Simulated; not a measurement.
# Pb: energies, forces and stress near the listed structure

Aim: see how energy, forces, stress and gap of Pb answer to moves of single atoms, further strains and shifts, swapped elements, distortions that keep the symmetry, other functionals. Nothing is relaxed unless a step says so.

Method: DFT PBEsol, scalar-relativistic, plane waves, PAW.

1 further run of the same task is left out (set aside as unsound or not needed).

## (1) The starting structure

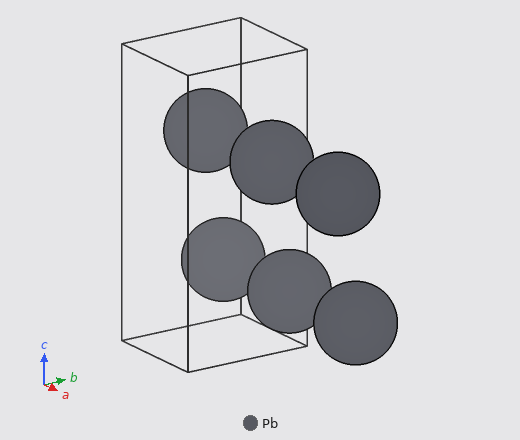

Start, viewed slightly off an axis; lead dark grey. 3×1×1 cells are drawn.

As a file:

```
CELL_PARAMETERS angstrom
3.48000 0.00000 0.00000
-1.74000 3.01377 0.00000
0.00000 0.00000 5.59000
ATOMIC_POSITIONS crystal
Pb 0.33333 0.66667 0.25000
Pb 0.66667 0.33333 0.75000
```

The structure comes from the Crystallography Open Database.

## (2) Substitution of an element, cell strained: Pb → Ge, first probe

Against the listed cell: Ge takes all sites of Pb, and lengths are scaled by 0.893 as a first guess of the size; strain xx, yy, zz, yz, xz, xy = +2.6, +2.6, +1.1, +0.0, +0.0, +0.0 %.

File input.yaml:

```yaml
crystal:
  lattice:
    - [3.1879826776, 0.0, 0.0]
    - [-1.5939913388, 2.7608739856, 0.0]
    - [0.0, 0.0, 5.0460344964]
  atoms:
    - { symbol: Ge, position: [0.3333333333, 0.6666666667, 0.25] }
    - { symbol: Ge, position: [0.6666666667, 0.3333333333, 0.75] }
basis:
  ecutwfc: 420
kpoints:
  mp_grid: { grid: [6, 6, 4] }
hamiltonian:
  xc: pbesol
scf:
  occupations: { method: gaussian, width: 0.1 }
output:
  forces: true
  stress: true
  eigenvalues: true
```

Started as:

```bash
dft run input.yaml --threads 1 --pin off --max-ram 1331MiB --backend cpu --events-out ev --progress --plain --runs-dir out
```

Log (excerpt; [...] marks lines left out):

```text
[...]
SCF converged after 7 iterations
Free energy (F): -8506.114411 eV
[...]
E sigma→0 (E₀):  -8506.108145 eV
Entropy (-TS):   -0.012533 eV (-6.266 meV/atom)
Fermi energy:    8.729670 eV
[...]
--- Forces (eV/Å), atoms counted from 1 ---
  atom   1  Ge    -0.00000000    -0.00000000     0.00000000
  atom   2  Ge    -0.00000000     0.00000000    -0.00000000
[...]
--- Stress (GPa, compression-positive) ---
       -9.834508       0.000000       0.000000
       -0.000000      -9.834508      -0.000000
        0.000000      -0.000000      -9.257613
  P = ⅓ Tr σ = -9.6422 GPa (-96.422 kbar)
--- Band table (eV; the first three rows and the last of 21) ---
  k-point 0: bands = ["-16.0040", "-16.0040", "-15.9996", "-15.9996", "-15.9961", "-15.9938", "-15.9860", "-15.9860", "-15.9445", "-15.9445", "-3.2244", "1.3887", "4.1663", "14.0716", "14.0716", "15.7804", "15.7804", "16.7137"]
[...]
```

Wall time 2.7 s (1 thread of an x86-64 CPU, shared host); peak memory 0.31 GiB.

## (3) One element swapped, cell strained: Pb → Ge

Changes to input.yaml since step 2:

```diff
@@ -11,3 +11,3 @@
 kpoints:
-  mp_grid: { grid: [6, 6, 4] }
+  mp_grid: { grid: [15, 15, 8] }
 hamiltonian:
```

Started as:

```bash
dft run input.yaml --threads 1 --pin off --max-ram 1331MiB --backend cpu --events-out ev --progress --plain --runs-dir out
```

Log (excerpt; [...] marks lines left out):

```text
Warning: RAYON_NUM_THREADS=1 ignored (pool sized by the plan → 1); use --threads N
[...]
Pseudopotentials: kind: paw
Pseudopotential: Ge, paw, valence charge 14, recommended cutoff 420 eV (normal), Ge.paw
Functional definition: PBEsol
[...]
Crystal: 2 atoms, lattice volume = 44.413 Å³
Basis set: ecut = 420 eV, 857 PW (Γ), exchange–correlation on 48×48×72 points (8 copies of the dense FFT grid, shifted against one another)
Bands: 18, of which v1, the nominal top of the filled ones, is band 14 counted from 1 (13 counted from 0)
Symmetry: 24 space group operations
Space group: P63/mmc (ITA 194), of the structure as read, at distance tolerance 3.5e-5 Å
k-points: 135 of 1800
[...]
SCF iter   1: F=—  HF=-8506.175301 eV  |F-HF|=—  |Δ(HF+E_count)|=         —  Δρ=1.66e-3  dr2=1.19e-3  ethr=1.77e-3  ⟨swp⟩=4.8  Hψ=9824  notcnv=0
[...]
SCF iter   6: F=-8506.174115 eV  HF=-8506.174115 eV  |F-HF|=5.40e-8  |Δ(HF+E_count)|=   3.77e-7  Δρ=1.09e-5  dr2=2.82e-8  ethr=3.57e-10  ⟨swp⟩=5.3  Hψ=10330  notcnv=0
[...]
SCF converged after 6 iterations
Free energy (F): -8506.174115 eV
[...]
E sigma→0 (E₀):  -8506.171085 eV
Entropy (-TS):   -0.006059 eV (-3.029 meV/atom)
Fermi energy:    8.683954 eV
[...]
--- Forces (eV/Å), atoms counted from 1 ---
  atom   1  Ge    -0.00000000    -0.00000000     0.00000000
  atom   2  Ge    -0.00000000     0.00000000    -0.00000000
[...]
--- Stress (GPa, compression-positive) ---
       -9.934306       0.000000       0.000000
       -0.000000      -9.934306       0.000000
        0.000000       0.000000      -7.231855
  P = ⅓ Tr σ = -9.0335 GPa (-90.335 kbar)
--- Band table (eV; the first three rows and the last of 135) ---
  k-point 0: bands = ["-15.9860", "-15.9860", "-15.9816", "-15.9816", "-15.9780", "-15.9757", "-15.9677", "-15.9677", "-15.9263", "-15.9263", "-3.2212", "1.3938", "4.1674", "14.0760", "14.0760", "15.7863", "15.7863", "16.7184"]
[...]
```

It took 10 s on 1 thread of an x86-64 CPU, shared host; peak memory 0.39 GiB.

## (4) A change within the space group

Against the listed cell: strain xx, yy, zz, yz, xz, xy = +2.7, +2.7, +8.7, +0.0, +0.0, +0.0 %.

File input.yaml:

```yaml
crystal:
  lattice:
    - [3.5744827093, 0.0, 0.0]
    - [-1.7872413547, 3.0955928316, 0.0]
    - [0.0, 0.0, 6.0771685]
  atoms:
    - { symbol: Pb, position: [0.3333333333, 0.6666666667, 0.25] }
    - { symbol: Pb, position: [0.6666666667, 0.3333333333, 0.75] }
basis:
  ecutwfc: 420
kpoints:
  mp_grid: { grid: [15, 15, 8] }
hamiltonian:
  xc: pbesol
scf:
  occupations: { method: gaussian, width: 0.1 }
output:
  forces: true
  stress: true
  eigenvalues: true
  populations: true
```

Started as:

```bash
dft run input.yaml --threads 1 --pin off --max-ram 1331MiB --backend cpu --events-out ev --progress --plain --runs-dir out
```

Log (excerpt; [...] marks lines left out):

```text
Warning: RAYON_NUM_THREADS=1 ignored (pool sized by the plan → 1); use --threads N
[...]
Pseudopotentials: kind: paw
Pseudopotential: Pb, paw, valence charge 14, recommended cutoff 420 eV (normal), Pb.paw
Functional definition: PBEsol
[...]
Crystal: 2 atoms, lattice volume = 67.245 Å³
Basis set: ecut = 420 eV, 1287 PW (Γ), exchange–correlation on 48×48×90 points (8 copies of the dense FFT grid, shifted against one another)
Bands: 18, of which v1, the nominal top of the filled ones, is band 14 counted from 1 (13 counted from 0)
Symmetry: 24 space group operations
Space group: P63/mmc (ITA 194), of the structure as read, at distance tolerance 4.1e-5 Å
k-points: 135 of 1800
[...]
SCF iter   1: F=—  HF=-23509.761480 eV  |F-HF|=—  |Δ(HF+E_count)|=         —  Δρ=1.58e-3  dr2=1.41e-3  ethr=1.77e-3  ⟨swp⟩=5.9  Hψ=10979  notcnv=0
[...]
SCF iter   7: F=-23509.759284 eV  HF=-23509.759284 eV  |F-HF|=2.51e-8  |Δ(HF+E_count)|=   2.15e-7  Δρ=6.10e-6  dr2=2.77e-8  ethr=3.57e-10  ⟨swp⟩=5.2  Hψ=11497  notcnv=0
[...]
SCF converged after 7 iterations
Free energy (F): -23509.759284 eV
[...]
E sigma→0 (E₀):  -23509.757049 eV
Entropy (-TS):   -0.004468 eV (-2.234 meV/atom)
Fermi energy:    9.279102 eV
[...]
--- Forces (eV/Å), atoms counted from 1 ---
  atom   1  Pb    -0.00000000     0.00000000     0.00000000
  atom   2  Pb     0.00000000    -0.00000000     0.00000000
[...]
--- Stress (GPa, compression-positive) ---
       -3.778145       0.000000       0.000000
        0.000000      -3.778145      -0.000000
        0.000000      -0.000000      -5.107963
  P = ⅓ Tr σ = -4.2214 GPa (-42.214 kbar)
--- Band table (eV; the first three rows and the last of 135) ---
  k-point 0: bands = ["-7.6463", "-7.6432", "-7.6113", "-7.6113", "-7.5989", "-7.5989", "-7.5399", "-7.5399", "-7.4375", "-7.4375", "-1.7786", "0.9911", "5.5267", "14.7443", "14.7443", "15.4069", "16.1738", "16.1738"]
[...]
--- Löwdin populations: 2 sites ---
  site symbol       q [e]
     0     Pb     13.9678
     1     Pb     13.9678
  spilling = 0.002298 (of n_electrons = 28.000000)
```

Run time: 21 s. Hardware: 1 thread of an x86-64 CPU, shared host; peak memory 0.42 GiB.

By site:

```
atom  Löwdin electrons
 Pb1             13.97
 Pb2             13.97
```

## (5) A distortion that keeps the symmetry

The change: strain xx, yy, zz, yz, xz, xy = +5.8, +5.8, -3.2, +0.0, +0.0, +0.0 %.

Changes to input.yaml since step 4:

```diff
@@ -2,5 +2,5 @@
   lattice:
-    - [3.5744827093, 0.0, 0.0]
-    - [-1.7872413547, 3.0955928316, 0.0]
-    - [0.0, 0.0, 6.0771685]
+    - [3.6801355303, 0.0, 0.0]
+    - [-1.8400677652, 3.1870908586, 0.0]
+    - [0.0, 0.0, 5.4083809]
   atoms:
```

Started as:

```bash
dft run input.yaml --threads 1 --pin off --max-ram 1331MiB --backend cpu --events-out ev --progress --plain --runs-dir out
```

Log (excerpt; [...] marks lines left out):

```text
Warning: RAYON_NUM_THREADS=1 ignored (pool sized by the plan → 1); use --threads N
[...]
Pseudopotentials: kind: paw
Pseudopotential: Pb, paw, valence charge 14, recommended cutoff 420 eV (normal), Pb.paw
Functional definition: PBEsol
[...]
Crystal: 2 atoms, lattice volume = 63.435 Å³
Basis set: ecut = 420 eV, 1231 PW (Γ), exchange–correlation on 50×50×80 points (8 copies of the dense FFT grid, shifted against one another)
Bands: 18, of which v1, the nominal top of the filled ones, is band 14 counted from 1 (13 counted from 0)
Symmetry: 24 space group operations
Space group: P63/mmc (ITA 194), of the structure as read, at distance tolerance 4.0e-5 Å
k-points: 135 of 1800
[...]
SCF iter   1: F=—  HF=-23509.772280 eV  |F-HF|=—  |Δ(HF+E_count)|=         —  Δρ=1.85e-3  dr2=1.97e-3  ethr=1.77e-3  ⟨swp⟩=6.0  Hψ=11352  notcnv=0
[...]
SCF iter   7: F=-23509.769645 eV  HF=-23509.769645 eV  |F-HF|=1.83e-8  |Δ(HF+E_count)|=   3.69e-7  Δρ=5.39e-6  dr2=2.04e-8  ethr=3.57e-10  ⟨swp⟩=5.6  Hψ=12263  notcnv=0
[...]
SCF converged after 7 iterations
Free energy (F): -23509.769645 eV
[...]
E sigma→0 (E₀):  -23509.765439 eV
Entropy (-TS):   -0.008411 eV (-4.206 meV/atom)
Fermi energy:    10.092029 eV
[...]
--- Forces (eV/Å), atoms counted from 1 ---
  atom   1  Pb    -0.00000000    -0.00000000     0.00000000
  atom   2  Pb     0.00000000     0.00000000     0.00000000
[...]
--- Stress (GPa, compression-positive) ---
       -3.166376      -0.000000       0.000000
        0.000000      -3.166376       0.000000
        0.000000       0.000000       0.256110
  P = ⅓ Tr σ = -2.0255 GPa (-20.255 kbar)
--- Band table (eV; the first three rows and the last of 135) ---
  k-point 0: bands = ["-6.8747", "-6.8300", "-6.8300", "-6.8216", "-6.8216", "-6.7970", "-6.7970", "-6.7898", "-6.6041", "-6.6041", "-1.3595", "2.9056", "6.4105", "14.3333", "14.3333", "16.3617", "16.3617", "17.4234"]
[...]
--- Löwdin populations: 2 sites ---
  site symbol       q [e]
     0     Pb     13.9631
     1     Pb     13.9631
  spilling = 0.002635 (of n_electrons = 28.000000)
```

It took 20 s on 1 thread of an x86-64 CPU, shared host; peak memory 0.42 GiB.

Per atom:

```
atom  Löwdin electrons
 Pb1             13.96
 Pb2             13.96
```

(Part 1 of 2 ends here.)
